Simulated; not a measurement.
# Cost against accuracy in the optics of FeH2S2 (model structure), part 2 of 2

Aim: to see which settings the spectrum of FeH2S2 (model structure) depends on, and what each costs. The cell was made here by substitution or stacking, whether or not such a phase is known.

DFT, PBE+U, plane-wave PAW, default files, scalar-relativistic, independent-particle optical response without local fields.

So far. Step 4 (Biaxial strain, x +6.0 %, y +6.0 %): The static polarisability goes from 1.82 to 1.76 Å, the least direct gap goes from 3.01 to 3.03 eV, the onset goes from 3.33 to 3.19 eV and the strongest peak goes from 6.89 to 6.57 eV, at about the same cost. Step 5 (Settings drawn wide): The static polarisability stays at 1.82 Å, the least direct gap stays at 3.01 eV, the onset stays at 3.33 eV and the strongest peak stays at 6.89 eV, at about the same cost.

**7. Functional LDA**

Another local or semilocal functional on the same cell shows how much of the result is the choice of functional.

This step: DFT, LDA+U, plane-wave PAW, default files, scalar-relativistic, independent-particle optical response without local fields.

Input file input.yaml:

```yaml
crystal:
  lattice:
    - [3.873142168, -0.1319008188, 0.0]
    - [1.8328857674, 3.4145508993, 0.0]
    - [0.0, 0.0, 20.1]
  atoms:
    - { symbol: Fe, position: [0.3588043427, 0.2921961693, 0.5], spin: 3.0 }
    - { symbol: S, position: [0.0183689755, -0.0480566799, 0.5604805837] }
    - { symbol: S, position: [0.6990571919, 0.6326315365, 0.4395194163] }
    - { symbol: H, position: [0.0536557729, 0.987595515, 0.6267688355] }
    - { symbol: H, position: [0.663404997, 0.5973447391, 0.3732311645] }
magnetization:
  spin_polarized: true
kpoints:
  mp_grid: { grid: [8, 8, 1] }
scf:
  occupations: { method: gaussian, width: 0.02 }
hamiltonian:
  xc: lda
  pseudopotentials: { kind: paw }
  hubbard: [{ species: Fe, l: d, u_eff: 5.3 }]
output:
  optics:
    e_range: [0, 20]
    de: 0.05
    sigma: 0.1
    nscf_kmesh: { grid: [12, 12, 1] }
    bands: { spectra_wanted_up_to: 20 }
```

Started as:

```sh
$ dft run input.yaml --threads 4 --pin off --max-ram 8192MiB --backend cpu --events-out ev --progress --plain --runs-dir out
```

Numbers of over 12 decimals in the logs are rounded to 6 here.

Output:

```text
[...]
Crystal: 5 atoms, lattice volume = 270.683 Å³
Basis set: ecut = 420 eV, 5323 PW (Γ)
Bands: 22, of which v1, the nominal top of the filled ones, is band 15 counted from 1 (14 counted from 0)
[...]
k-points: 21 of 64 (time reversal used)
[...]
SCF 1 converged in 46 iterations: F = -6188.383488 eV  dr2 = 2.48e-13
[...]
k-points: 34 of 64 (time reversal used)
[...]
SCF converged after 46 iterations
Magnetization: 4.0000 μB (17.0000 up, 13.0000 down)
[...]
Free energy (F): -6188.383488 eV
[...]
Fermi energy:    -0.895385 eV
[...]
(head of the table of spectra)
# eps_inf(xx yy zz) = 2.246498 2.227061 2.092592
# eps_inf_bands = all
# eps_inf_summed_bands(xx yy zz) = 2.234732 2.214984 2.081303
# eps_inf_completed(xx yy zz) = 2.246498 2.227061 2.092592
# k_sum = mesh_cells
# eps2_relative_error = 0.0006
# eps_inf_relative_error = 0.0041
# f_sum_n_eff(xx yy zz) = 17.579939 17.440581 17.784855 of n_electrons = 30.000000
# f_sum_n_eff_momentum_only(xx yy zz) = 18.533985 18.495501 18.912939
# n_bands = 104
# n_bands_set_by = photon_energy
# valid_up_to_ev = 26.618652
# evaluated_top_ev = 118.300000
# all_electron_strengths = true
# band_completion = completed
# lanczos_steps = 6
# wanted_up_to_ev = 20.000000
# change_inside_cells = 0.0003 (estimated)
```

Wall time 1.9 min (4 threads of Intel Xeon Platinum 8375C at 2.90GHz (Ice Lake), shared host); peak memory 2.8 GiB.

Read-outs, printed or worked out from the files:

| Quantity | Value |
| --- | --- |
| absolute magnetization | 4.011 μB |
| site moments | 3.577, 0.02012, 0.02012, 0.003592, 0.003592 μB |
| static polarisability along x | 1.994 Å |
| onset (0.5 % absorbance, or the direct gap if higher) | 3.040 eV |
| strongest absorbance peak | 6.687 eV |
| peak absorbance | 13.02 % |
| least direct gap on the mesh | 2.902 eV |
| spectra valid up to | 26.62 eV |
| program's estimate of the k-sum error in Im epsilon | 0.06 % |

The absorbance of the free sheet, E ∥ x has structure finer than the step of the table below, so its rows give means over 1 eV, whole bins alone (the curve runs from 0 to 20 eV). Peaks (eV: height): base run 4.4: 7.80, 6.9: 12.7, 8.2: 11.8; functional LDA 4.1: 8.44, 6.7: 13.0, 8.0: 11.8, 13.4: 7.23.

The runs together, line E ∥ x. Table of absorbance of the free sheet, E ∥ x by photon energy; means over each step:

```csv
photon energy (eV),base run (%),functional LDA (%)
2,0,0
3,0.240,1.10
4,5.05,6.12
5,6.04,5.98
6,8.13,8.92
7,11.3,11.2
8,10.2,10.0
9,9.53,9.54
10,9.31,9.17
11,7.29,6.77
12,6.70,6.51
13,6.64,6.69
14,6.05,5.49
15,4.12,3.94
16,3.47,3.29
17,3.18,3.08
18,2.60,2.52
19,2.03,1.98
```

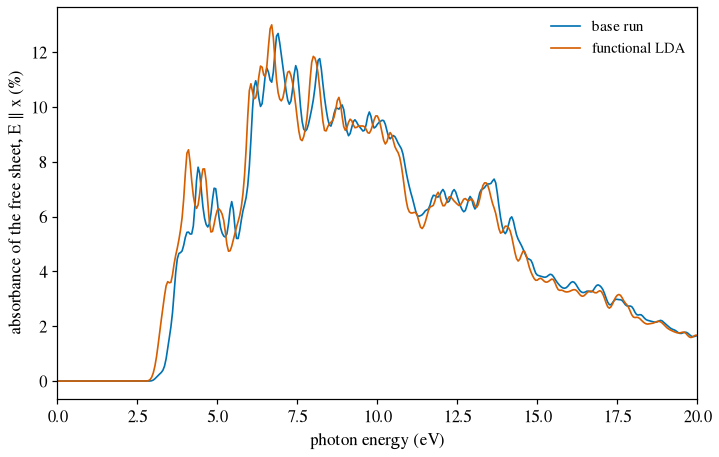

Absorbance of the free sheet, E ∥ x against photon energy.

The static polarisability goes from 1.82 to 1.99 Å, the least direct gap goes from 3.01 to 2.90 eV, the onset goes from 3.33 to 3.04 eV and the strongest peak goes from 6.89 to 6.69 eV, at about the same cost.

**8. Line width, 0.03 eV**

Only the lines' width or shape changes, not the transitions.

This step: DFT, PBE+U, plane-wave PAW, default files, scalar-relativistic, independent-particle optical response without local fields.

input.yaml, as its differences from that of step 7:

```diff
@@ -18,3 +18,3 @@
 hamiltonian:
-  xc: lda
+  xc: pbe
   pseudopotentials: { kind: paw }
@@ -25,3 +25,3 @@
     de: 0.05
-    sigma: 0.1
+    sigma: 0.03
     nscf_kmesh: { grid: [12, 12, 1] }
```

Output:

```text
[...]
Crystal: 5 atoms, lattice volume = 270.683 Å³
Basis set: ecut = 420 eV, 5323 PW (Γ)
Bands: 22, of which v1, the nominal top of the filled ones, is band 15 counted from 1 (14 counted from 0)
[...]
k-points: 21 of 64 (time reversal used)
[...]
SCF 1 converged in 47 iterations: F = -6315.458480 eV  dr2 = 5.66e-13
[...]
k-points: 34 of 64 (time reversal used)
[...]
SCF 2 converged in 4 iterations: F = -6315.458480 eV  dr2 = 1.95e-8
[...]
SCF converged after 47 iterations
Magnetization: 4.0000 μB (17.0000 up, 13.0000 down)
[...]
Free energy (F): -6315.458480 eV
[...]
Fermi energy:    -0.599035 eV
[...]
(head of the table of spectra)
# eps_inf(xx yy zz) = 2.140775 2.125157 2.047173
# eps_inf_bands = all
# eps_inf_summed_bands(xx yy zz) = 2.128924 2.113000 2.035846
# eps_inf_completed(xx yy zz) = 2.140775 2.125157 2.047173
# k_sum = mesh_cells
# eps2_relative_error = 0.0026
# eps_inf_relative_error = 0.0041
# f_sum_n_eff(xx yy zz) = 17.559363 17.414688 17.768007 of n_electrons = 30.000000
# f_sum_n_eff_momentum_only(xx yy zz) = 18.390107 18.349495 18.787367
# n_bands = 103
# n_bands_set_by = photon_energy
# valid_up_to_ev = 26.678975
# evaluated_top_ev = 118.550000
# all_electron_strengths = true
# band_completion = completed
# lanczos_steps = 6
# wanted_up_to_ev = 20.000000
# change_inside_cells = 0.0003 (estimated)
```

The job ended after 2 min (4 threads; peak memory 2.8 GiB; 7.6 min of CPU time).

Read-outs, printed or worked out from the files:

* absolute magnetization: 4.018 μB
* site moments: 3.611, 0.01776, 0.01776, 0.003512, 0.003512 μB
* static polarisability along x: 1.825 Å
* onset (0.5 % absorbance, or the direct gap if higher): 3.368 eV
* strongest absorbance peak: 6.871 eV
* peak absorbance: 13.72 %
* least direct gap on the mesh: 3.012 eV
* bands summed: 103
* spectra valid up to: 26.68 eV
* program's estimate of the k-sum error in Im epsilon: 0.26 %
* electrons in the f-sum: 17.56

The absorbance of the free sheet, E ∥ x has structure finer than the step of the table below, so its rows give means over 1 eV, whole bins alone (the curve runs from 0 to 20 eV). Peaks (eV: height): base run 4.4: 7.80, 6.9: 12.7, 8.2: 11.8; line width, 0.03 eV 6.2: 12.4, 6.5: 12.2, 6.8: 13.6, 7.5: 12.4, 8.2: 12.6, 8.9: 10.9, 9.8: 10.7.

The runs together, line E ∥ x. Table of absorbance of the free sheet, E ∥ x by photon energy; means over each step:

```csv
photon energy (eV),base run (%),"line width, 0.03 eV (%)"
2,0,0
3,0.240,0.226
4,5.05,5.10
5,6.04,6.04
6,8.13,8.05
7,11.3,11.3
8,10.2,10.2
9,9.53,9.52
10,9.31,9.30
11,7.29,7.28
12,6.70,6.71
13,6.64,6.63
14,6.05,6.05
15,4.12,4.12
16,3.47,3.47
17,3.18,3.18
18,2.60,2.60
19,2.03,2.03
```

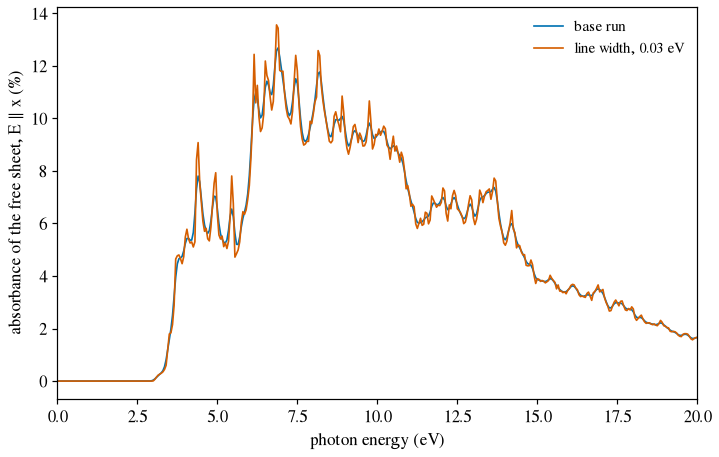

Absorbance of the free sheet, E ∥ x, plotted against photon energy.

The static polarisability stays at 1.82 Å, the least direct gap stays at 3.01 eV, the onset goes from 3.33 to 3.37 eV and the strongest peak goes from 6.89 to 6.87 eV, at about the same cost.

**9. The ladder**

Missteps, static runs and runs along another axis are left out of this table.

Times are for 4 threads of Intel Xeon Platinum 8375C at 2.90GHz (Ice Lake), shared host. The series side by side:

```csv
no.,run,static polarisability along x (Å),"onset (0.5 % absorbance, or the direct gap if higher) (eV)",strongest absorbance peak (eV),least direct gap on the mesh (eV),time,memory (GiB)
1,spectrum,1.825,3.335,6.886,3.012,1.9 min,2.8
2,"biaxial strain, x +6.0 %, y +6.0 %",1.757,3.186,6.573,3.035,1.8 min,2.7
3,settings drawn wide,1.825,3.335,6.886,3.012,1.9 min,2.8
4,functional LDA,1.994,3.040,6.687,2.902,1.9 min,2.8
5,"line width, 0.03 eV",1.825,3.368,6.871,3.012,2 min,2.8
```

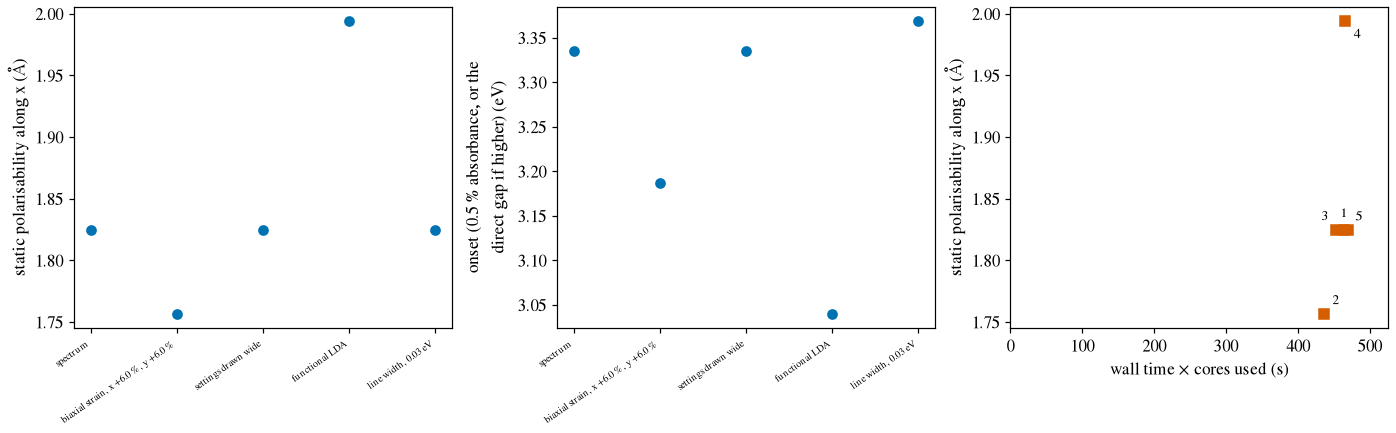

The series as plots; the last panel sets the first result against cost, with the runs numbered as in the table.

**10. Results**

```yaml
static_polarisability_along_x: 1.82 Å
onset_0p5_absorbance_or_the_direct_gap_if_higher: 3.33 eV
strongest_absorbance_peak: 6.89 eV
peak_absorbance: 12.7 %
```

In words: The static polarisability, missteps apart, moves most in “functional LDA” (+9 %) and “biaxial strain, x +6.0 %, y +6.0 %” (-4 %). It changes by under 1 % in “line width, 0.03 eV” and “settings drawn wide”. In the base run the highest peak of the absorbance is 12.7 % of normally incident light, at 6.89 eV (E ∥ x, up to 20 eV). Across the runs of step 9 the static polarisability along x runs from 1.76 Å (biaxial strain, x +6.0 %, y +6.0 %) to 1.99 Å (functional LDA). Excitons and phonon-assisted transitions are missing, and so are local fields. In the base run ε includes the program's bounded estimate of what the bands above those summed add. The magnetic state comes from one start and need not be the lowest. In the base run the cell is 20.1 Å high, and the in-plane polarisability is (ε − 1) times that height over 4π; a run in another cell uses its own height.

[Logs are printed without paths, hosts, clocks, repeated set-up lines and the standing remarks that a program may print on its own settings, such as how far it seeks lower states.]

[Hosts, paths, dates, database ids (printed as entryN), source tags and the programs' standing remarks are cut or masked in the printed files.]
